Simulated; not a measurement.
# CH₂N (doublet): correlated methods under varied settings at a displaced geometry (v2)

Aim: run CH₂N (doublet) at one geometry under a spread of methods and options, and see what each costs and gives.

Program: an electronic-structure code, Gaussian basis. Level of theory: the settings change from run to run. These are calculated values, not measurements.

16 further runs of the same task are left out: 3 that didn't finish, 13 set aside as unsound or not needed.

## Step 1: What is computed

The geometry is a PBE0/def2-TZVP stationary point (not a proven minimum) with its atoms shifted at random (size 0.100 Å).

4 atoms, charge 0, spin multiplicity 2.

Atoms are counted from 1 here; the program's logs count them from 0.

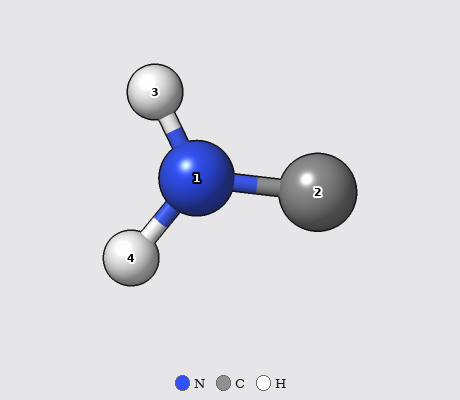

The geometry (nitrogen blue, carbon grey, hydrogen white); atoms are numbered from 1 in the order of the file.

## Step 2: CCSD(T) on ROHF/cc-pVDZ

Contents of in.yaml:

```yaml
crystal:
  periodic: [false, false, false]
  atoms:
    - {symbol: N, position_ang: [0.073998, 0.000129, 0.504959]}
    - {symbol: C, position_ang: [-0.090877, 0.008503, -0.769076]}
    - {symbol: H, position_ang: [-0.014256, 0.832937, 1.064532]}
    - {symbol: H, position_ang: [0.068852, -0.936049, 1.082746]}
basis:
  gaussian: {orbitals: cc-pVDZ}
magnetization: {spin_polarized: false, initial_magnetization: 1}
correlation: {method: ccsd_t, electrons: valence}
scf: {lower_state_search: off}
```

Command:

```sh
dft run in.yaml --threads 1 --pin off --events-out ev --progress --plain --max-ram 2393MiB
```

Standard output (excerpt; [...] marks lines left out):

```text
Functional definition: HF
  name "HF"
  cite "Fock, Z. Phys. 61, 126 (1930) doi:10.1007/BF01340294"
  parent pbe
[...]
356 factors; integrals over basis functions are off by at most 1.3e-3 eV
[...]
mean field -2540.99515230 eV, -93.3798494985 hartree, gradient 1.5e-6 eV, S^2 0.750000; 0 other end points of the search recorded, 0 dependent functions left out
2 core orbitals not correlated: weight in the atoms' cores, before any rotation towards them, 1.000 or more for the frozen orbitals, at most 0.000 for the correlated occupied ones
reference -2540.99515230 eV, -93.3798494985 hartree; 6, 5 occupied and 30, 31 virtual orbitals, 356 factors
second order -7.12402445 eV of doubles, -0.07544918 eV of singles
cycle   1  -7.59704199 eV  change   -4.0e-1 eV  update   7.1e-2
[...]
cycle  12  -7.91337970 eV  change   -1.1e-6 eV  update   1.3e-5
perturbative correction -0.24246055 eV, -0.0089102609 hartree
Total energy: -2549.15099255 eV, -93.6795710996 hartree
Checks for a lower state left out: stability, starts, cluster_reference, orbital_swaps, neighbouring_geometries, increment
```

Run time: 0.72 s. Hardware: 1 thread of Arm Neoverse V1, shared host.

From the report: correlation -8.1558 eV; T1 0.023; largest double amplitude 0.07.

## Step 3: BCCD/6-31G

Contents of in.yaml:

```yaml
crystal:
  periodic: [false, false, false]
  atoms:
    - {symbol: N, position_ang: [0.073998, 0.000129, 0.504959]}
    - {symbol: C, position_ang: [-0.090877, 0.008503, -0.769076]}
    - {symbol: H, position_ang: [-0.014256, 0.832937, 1.064532]}
    - {symbol: H, position_ang: [0.068852, -0.936049, 1.082746]}
basis:
  gaussian: {orbitals: 6-31G}
magnetization: {spin_polarized: true, initial_magnetization: 1}
hamiltonian: {xc: {name: PBE0}}
correlation: {method: bccd, electrons: valence}
scf: {omitted_lower_state_checks: [cluster_reference]}
```

The command is unchanged.

Standard output (excerpt; [...] marks lines left out):

```text
Functional definition: PBE0
  name "PBE0"
  cite "Adamo & Barone, J. Chem. Phys. 110, 6158 (1999) doi:10.1063/1.478522"
  cite "Perdew, Burke & Ernzerhof, Phys. Rev. Lett. 77, 3865 (1996) doi:10.1103/PhysRevLett.77.3865"
  parent pbe
[...]
323 factors; integrals over basis functions are off by at most 2.1e-4 eV
[...]
mean field -2551.90708241 eV, -93.7808555338 hartree, gradient 5.3e-6 eV, S^2 0.755058; 0 other end points of the search recorded, 0 dependent functions left out
2 core orbitals not correlated: weight in the atoms' cores, before any rotation towards them, 1.000 or more for the frozen orbitals, at most 0.000 for the correlated occupied ones
reference -2539.51007695 eV, -93.3252739860 hartree; 6, 5 occupied and 14, 15 virtual orbitals, 323 factors
second order -4.78099228 eV of doubles, -0.14553174 eV of singles
cycle   1  -4.98516078 eV  change   -6.3e-2 eV  update   6.8e-2
[...]
cycle  12  -5.24784971 eV  change    5.7e-6 eV  update   1.1e-5
Total energy: -2544.75792666 eV, -93.5181289059 hartree
Checks for a lower state left out: cluster_reference
```

It took 0.75 s on 1 thread of Arm Neoverse V1, shared host.

From the report: ⟨S²⟩ of the determinant 0.755 (pure doublet: 0.75); correlation -5.2478 eV; largest double amplitude 0.06.

## Step 4: CCSDT on ROHF/cc-pVDZ

Contents of in.yaml:

```yaml
crystal:
  periodic: [false, false, false]
  atoms:
    - {symbol: N, position_ang: [0.073998, 0.000129, 0.504959]}
    - {symbol: C, position_ang: [-0.090877, 0.008503, -0.769076]}
    - {symbol: H, position_ang: [-0.014256, 0.832937, 1.064532]}
    - {symbol: H, position_ang: [0.068852, -0.936049, 1.082746]}
basis:
  gaussian: {orbitals: cc-pVDZ, fitting: {mean_field: def2-universal-jkfit}}
magnetization: {spin_polarized: false, initial_magnetization: 1}
correlation: {method: ccsdt, electrons: valence, diis_vectors: 12}
```

The command is unchanged.

Standard output (excerpt; [...] marks lines left out):

```text
Functional definition: HF
  name "HF"
  cite "Fock, Z. Phys. 61, 126 (1930) doi:10.1007/BF01340294"
  parent pbe
[...]
188 factors; integrals over basis functions are off by at most 2.4e-1 eV
[...]
mean field -2540.99427111 eV, -93.3798171155 hartree, gradient 1.5e-6 eV, S^2 0.750000; 1 other end points of the search recorded, 0 dependent functions left out
determinant -2540.99427111 eV, -93.3798171155 hartree, with singles and doubles -2548.90819695 eV, -93.6706485260 hartree
determinant -2538.79186273 eV, -93.2988801004 hartree, with singles and doubles -2546.54048315 eV, -93.5836366486 hartree
2 core orbitals not correlated: weight in the atoms' cores, before any rotation towards them, 1.000 or more for the frozen orbitals, at most 0.000 for the correlated occupied ones
reference -2540.99427111 eV, -93.3798171155 hartree; 6, 5 occupied and 30, 31 virtual orbitals, 188 factors
second order -7.12248943 eV of doubles, -0.07544546 eV of singles
cycle   1  -7.59737854 eV  change   -4.0e-1 eV  update   8.1e-2
[...]
cycle  18  -8.17693899 eV  change    3.6e-7 eV  update   8.5e-7
Total energy: -2549.17121010 eV, -93.6803140809 hartree
```

Run time: 21 s. Hardware: 1 thread of Arm Neoverse V1, shared host; peak memory 0.25 GiB.

From the report: correlation -8.1769 eV; T1 0.023; largest double amplitude 0.07.

## Step 5: BCCD on UHF/cc-pVDZ

Contents of in.yaml:

```yaml
crystal:
  periodic: [false, false, false]
  atoms:
    - {symbol: N, position_ang: [0.073998, 0.000129, 0.504959]}
    - {symbol: C, position_ang: [-0.090877, 0.008503, -0.769076]}
    - {symbol: H, position_ang: [-0.014256, 0.832937, 1.064532]}
    - {symbol: H, position_ang: [0.068852, -0.936049, 1.082746]}
basis:
  gaussian: {orbitals: cc-pVDZ}
magnetization: {spin_polarized: true, initial_magnetization: 1}
correlation: {method: bccd, electrons: valence}
accuracy: high
output: {forces: true}
```

Launched as before.

Standard output (excerpt; [...] marks lines left out):

```text
Functional definition: HF
  name "HF"
  cite "Fock, Z. Phys. 61, 126 (1930) doi:10.1007/BF01340294"
  parent pbe
[...]
825 factors; integrals over basis functions are off by at most 3.4e-9 eV
[...]
mean field -2541.12669022 eV, -93.3846834279 hartree, gradient 1.9e-8 eV, S^2 0.766713; 1 other end points of the search recorded, 0 dependent functions left out
determinant -2541.12669022 eV, -93.3846834279 hartree, with singles and doubles -2548.91038071 eV, -93.6707287777 hartree
determinant -2538.92380314 eV, -93.3037288209 hartree, with singles and doubles -2546.54396327 eV, -93.5837645407 hartree
2 core orbitals not correlated: weight in the atoms' cores, before any rotation towards them, 1.000 or more for the frozen orbitals, at most 0.000 for the correlated occupied ones
reference -2541.12669022 eV, -93.3846834279 hartree; 6, 5 occupied and 30, 31 virtual orbitals, 825 factors
second order -7.06147731 eV of doubles, -0.00000000 eV of singles
cycle   1  -7.76658746 eV  change    1.7e-2 eV  update   7.5e-3
[...]
cycle  25  -7.76794546 eV  change   3.2e-10 eV  update   1.0e-9
[...]
Total energy: -2548.89463568 eV, -93.6701501583 hartree
Atom 0 at     0.073998     0.000129     0.504959 Å, force    -0.260865    -2.665025     1.776471 eV/Å
Atom 1 at    -0.090877     0.008503    -0.769076 Å, force    -0.009851     0.002424    -1.312115 eV/Å
Atom 2 at    -0.014256     0.832937     1.064532 Å, force     0.103295     0.682144     0.621357 eV/Å
Atom 3 at     0.068852    -0.936049     1.082746 Å, force     0.167421     1.980458    -1.085713 eV/Å
Dipole moment:     0.024394    -0.012807     0.768344 e Å
```

Run time: 9.5 s. Hardware: 1 thread of Arm Neoverse V1, shared host.

From the report: ⟨S²⟩ of the determinant 0.767 (pure doublet: 0.75); correlation -7.7679 eV; largest double amplitude 0.07.

## Step 6: CCSDT(Q)/B on UHF/6-31G

in.yaml: that of step 5 with these lines changed.

```diff
@@ -8,6 +8,5 @@
 basis:
-  gaussian: {orbitals: cc-pVDZ}
+  gaussian: {orbitals: 6-31G}
 magnetization: {spin_polarized: true, initial_magnetization: 1}
-correlation: {method: bccd, electrons: valence}
-accuracy: high
+correlation: {method: ccsdt_q_b, electrons: outside_noble_gas}
 output: {forces: true}
```

Launched as before.

Standard output (excerpt; [...] marks lines left out):

```text
Functional definition: HF
  name "HF"
  cite "Fock, Z. Phys. 61, 126 (1930) doi:10.1007/BF01340294"
  parent pbe
[...]
517 factors; integrals over basis functions are off by at most 1.2e-7 eV
[...]
mean field -2539.74374544 eV, -93.3338611447 hartree, gradient 1.9e-6 eV, S^2 0.764564; 1 other end points of the search recorded, 0 dependent functions left out
determinant -2539.74374544 eV, -93.3338611447 hartree, with singles and doubles -2544.79335067 eV, -93.5194307141 hartree
determinant -2537.66363012 eV, -93.2574183167 hartree, with singles and doubles -2542.45907067 eV, -93.4336475066 hartree
2 core orbitals not correlated: weight in the atoms' cores, before any rotation towards them, 1.000 or more for the frozen orbitals, at most 0.000 for the correlated occupied ones
reference -2539.74374544 eV, -93.3338611447 hartree; 6, 5 occupied and 14, 15 virtual orbitals, 517 factors
second order -4.47194488 eV of doubles, -0.00000000 eV of singles
cycle   1  -4.73763456 eV  change   -2.7e-1 eV  update   7.9e-2
[...]
cycle  18  -5.20281595 eV  change   -4.4e-7 eV  update   7.8e-7
perturbative correction -0.01149610 eV, -0.0004224738 hartree
[...]
Total energy: -2544.95805749 eV, -93.5254835782 hartree
Atom 0 at     0.073998     0.000129     0.504959 Å, force    -0.400286    -2.458399     2.928237 eV/Å
Atom 1 at    -0.090877     0.008503    -0.769076 Å, force    -0.093055    -0.002409    -2.791835 eV/Å
Atom 2 at    -0.014256     0.832937     1.064532 Å, force     0.226286     0.602472     0.740312 eV/Å
Atom 3 at     0.068852    -0.936049     1.082746 Å, force     0.267054     1.858337    -0.876714 eV/Å
Dipole moment:     0.005013    -0.006290     0.765851 e Å
```

It took 25 s on 1 thread of Arm Neoverse V1, shared host; peak memory 0.32 GiB.

From the report: ⟨S²⟩ of the determinant 0.765 (pure doublet: 0.75); correlation -5.2143 eV; T1 0.021; largest double amplitude 0.07.

## Step 7: The runs in one table

Where basis and cores are those of an earlier UCCSDT(Q)/cc-pVDZ run (-2549.1905 eV), and the state is the same kind, the miss against it is given.

```
                        level         correlated  functions  energy (eV)  from UCCSDT(Q) (meV)    time
      CCSD(T) on ROHF/cc-pVDZ            valence         38   -2549.1510                  39.5  0.72 s
BCCD/6-31G (on PBE0 orbitals)            valence         22   -2544.7579                        0.75 s
        CCSDT on ROHF/cc-pVDZ            valence         38   -2549.1712                  19.3    21 s
          BCCD on UHF/cc-pVDZ            valence         38   -2548.8946                 295.9   9.5 s
      CCSDT(Q)/B on UHF/6-31G  outside noble gas         22   -2544.9581                          25 s
```

## Step 8: Results

```
quantity                            value
    runs                                5
quickest  CCSD(T) on ROHF/cc-pVDZ, 0.72 s
 slowest    CCSDT(Q)/B on UHF/6-31G, 25 s
```

What this shows: Total energies in different bases, with other cores or another treatment of relativity can't be set against each other. CCSDT(Q)/B on UHF/6-31G took 34 times as long as CCSD(T) on ROHF/cc-pVDZ; the jobs differ in more than the method. Among the correlated runs with a miss given, it spans +19 to +296 meV.
